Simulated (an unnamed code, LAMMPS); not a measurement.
# Site preference of a vacancy of O in glassy 74SiO2-15ZnO-11Na2O (mol %) (77 atoms): runs compared

Aim: make a vacancy of O at several sites of glassy 74SiO2-15ZnO-11Na2O (mol %) (77 atoms), relax each, and compare their energies.

Computed with the unnamed code: Kohn-Sham DFT, PBE, PAW (set soft_2), plane waves.

**1. The cell as built**

The cell holds 77 atoms: 20 Si, 4 Zn, 6 Na and 47 O. Cell: a = 10.161 Å, b = 10.161 Å, c = 10.161 Å, α = 90.0°, β = 90.0°, γ = 90.0°. 77 atoms (20 Si, 4 Zn, 6 Na, 47 O) placed at random at 2.58 g/cm³, melted at 4000 K for 10 ps at fixed volume with the Morse and Coulomb pair potential with partial charges (Pedone, Malavasi, Menziani, Cormack and Segre, J. Phys. Chem. B 110, 11780 (2006)). Quenched from 4000 K to 300 K at 50 K/ps and fixed volume, held 10 ps at zero pressure, then minimised at fixed cell.

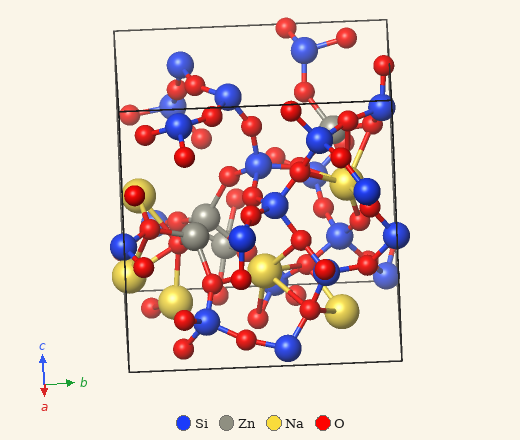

The cell as built. Bonds to atoms that aren't drawn are left out. Some periodic images of atoms are drawn too.

What the set-up can't give: The quench rate of 50 K/ps far exceeds what a furnace or splat quench reaches, so expect more defects and frozen-in strain than in a real sample. The starting topology of bonds comes from the classical model, and needn't be the one that DFT or experiment would give. The Brillouin zone is sampled at Γ only, in a cell whose shortest periodic width is 10 Å.

**2. The reference run**

The reference is a single point at the end of the relaxation.

Every defect cell starts from the geometry of this run and is relaxed in the fixed cell.

Its input, with most atom lines left out:

```yaml
crystal:
  lattice:
    - [10.16074, 0.0, 0.0]
    - [0.0, 10.16074, 0.0]
    - [0.0, 0.0, 10.16074]
  atoms:
    - { symbol: Si, position: [0.81409, 0.30327, 0.12316] }
    - { symbol: Si, position: [0.80783, 0.99189, 0.41656] }
    - { symbol: Si, position: [0.00432, 0.20863, 0.71189] }
    - { symbol: Si, position: [0.36133, 0.55892, 0.11813] }
    - { symbol: Si, position: [0.15061, 0.71142, 0.93987] }
    - { symbol: Si, position: [0.82558, 0.72852, 0.29814] }
    - { symbol: Si, position: [0.47384, 0.4069, 0.8783] }
    [... atom lines 8 to 77 left out ...]
kpoints:
  mp_grid: { grid: [1, 1, 1] }
hamiltonian:
  xc: pbe
scf:
  occupations: { method: fermi_dirac, width: 0.025 }
output:
  forces: true
  stress: true
  populations: true
  dos:
    method: { smearing: { sigma: 0.15 } }
    de: 0.1
    projected: { site_lists: { Na: [Na], O: [O], Si: [Si], Zn: [Zn] } }
  eigenvalues: true
  write_density: true
  write_potential: true
  volumetric_format: npy
  elf: true
```

| Item | Value |
| --- | --- |
| free energy per atom | -800.6786 eV/atom |
| r.m.s. force component | 0.01068 eV/Å |
| pressure | 1.137 GPa |

Filled and empty levels are parted by 3.44 eV (at Γ alone); a semilocal functional tends to put such gaps too low. In a disordered cell it changes from sample to sample, and tail or defect levels can set it.

**3. The runs**

Each row is one run, on 4 threads of Arm Neoverse V2, shared host. The free energy is the program's total, comparable only between runs with the same functional, potentials and atoms.

```
                                 run  atoms    outcome  ionic steps, all passes  free energy (eV)     time  host memory (GiB)
           Single point at the start     77  converged                        -        -61648.830      7 s                1.3
                          Relaxation     77  converged                       11        -61652.255     69 s                1.3
Single point at the relaxed geometry     77  converged                        -        -61652.255     12 s                1.3
              Vacancy of O, site O48     76  converged                       21        -61082.951  5.9 min                2.0
              Vacancy of O, site O77     76  converged                       12        -61084.610  3.5 min                2.0
              Vacancy of O, site O62     76  converged                       13        -61083.359  3.6 min                2.0
              Vacancy of O, site O45     76  converged                       17        -61082.580  4.9 min                2.0
              Vacancy of O, site O57     76  converged                       47        -61083.017   13 min                2.0
              Vacancy of O, site O56     76  converged                       22        -61082.854  6.3 min                2.0
```

In some runs the program notes that starting moments were not kept.

The surroundings of site O77, the cheapest one, after relaxation: 10 atoms, nearest first, with positions taken from that point. Atoms keep their numbers of the cell before the removal, where the removed atom was number 77.

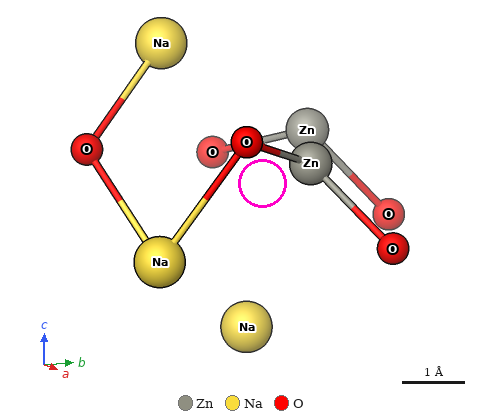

The atoms of the table, within 3.1 Å (arrows a, b, c point along x, y, z); some may hide others. A ring marks the centre wherever it is empty.

```
atom      x      y      z  distance (Å)  bonds
Zn22   1.15   0.40   0.48          1.30      2
Zn21  -1.09   1.19   0.64          1.74      3
Na25  -0.06  -0.26  -2.34          2.35      3
 O70   2.16  -1.10   1.07          2.65      3
Na26  -0.85  -1.43   2.25          2.80      2
Na27   1.32  -2.28  -0.95          2.80      4
 O50   2.36   1.36  -0.78          2.83      3
 O57  -2.91   0.25   0.05          2.92      3
 O63  -0.09  -3.00   0.72          3.09      4
 O60  -1.32   2.69  -0.86          3.11      4
```

The column of bonds counts only the pairs O-Si within 2.08 Å, O-Na within 2.77 Å, O-Zn within 2.38 Å; other neighbours, such as metal atoms beside each other in a compound, aren't counted, and periodic images can show an atom twice.

**4. The sites compared**

All these cells hold the same atoms, so their energies can be compared with no chemical potential.

```
site  neighbours  mean distance (Å)  atoms within 6 Å  energy over the best site (eV)  before relaxation (eV)  gain on relaxing (eV)
 O77      Na3Zn2               2.19                68                            0.00                    0.00                   1.10
 O62        ZnSi               1.72                64                            1.25                    1.00                   0.85
 O57       Zn2Si               1.92                65                            1.59                    1.25                   0.76
 O48         Si2               1.61                65                            1.66                    2.07                   1.51
 O56         Si2               1.62                66                            1.76                    2.06                   1.41
 O45         Si2               1.62                61                            2.03                    2.20                   1.28
```

Neighbours are those of the relaxed host within 2.08 Å (O-Si), 2.93 Å (O-Na), 2.38 Å (O-Zn); other pairs aren't counted.

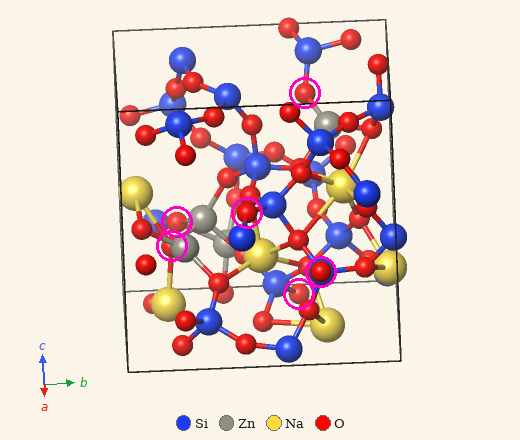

The relaxed cell with the tried sites ringed. Bonds to atoms that aren't drawn are left out. Some periodic images of atoms are drawn too.

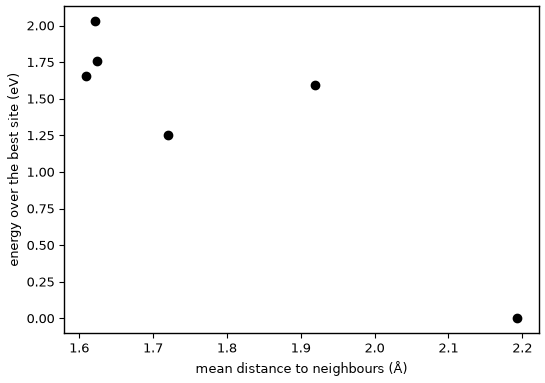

Site energy against the site's surroundings.

**5. Outcome**

The cheapest site is O77 (5 neighbours, Na3Zn2); the dearest, O45 (2 neighbours, Si2), costs 2.0 eV more. By coordination the energies over the best site are 1.25 to 2.03 eV with 2 neighbours, 1.59 eV with 3 neighbours and 0.00 eV with 5 neighbours. The chemistry differs between sites, which can decide the order more than coordination does: at O45 Si moved to within 1.0 Å of the empty place. At O57 (largest move 1.6 Å) other atoms changed place, so the end state is more than the plain defect. Relaxation gains 0.76 to 1.5 eV and leaves the best site the same.

Caveats: Defects are neutral and interact with their images. The reference ran with fermi-dirac smearing of 0.025 eV, but 6 of the 6 defect cells with fermi-dirac smearing of 0.025 eV, spin polarised. In a disordered cell the relaxation can also rearrange atoms far from the site. In the spin-polarised runs the search for a state of lower energy was switched off. Only 6 of the 47 O sites were tried; unless symmetry makes the others alike to these, a cheaper one may exist.

The DFT runs together took 39 min of wall time.

[Logs are printed without paths, hosts, clocks, repeated set-up lines and the standing remarks that a program may print on its own settings, such as how far it seeks lower states.]

[Hosts, paths, dates, database ids (printed as entryN), source tags and the programs' standing remarks are cut or masked in the printed files.]
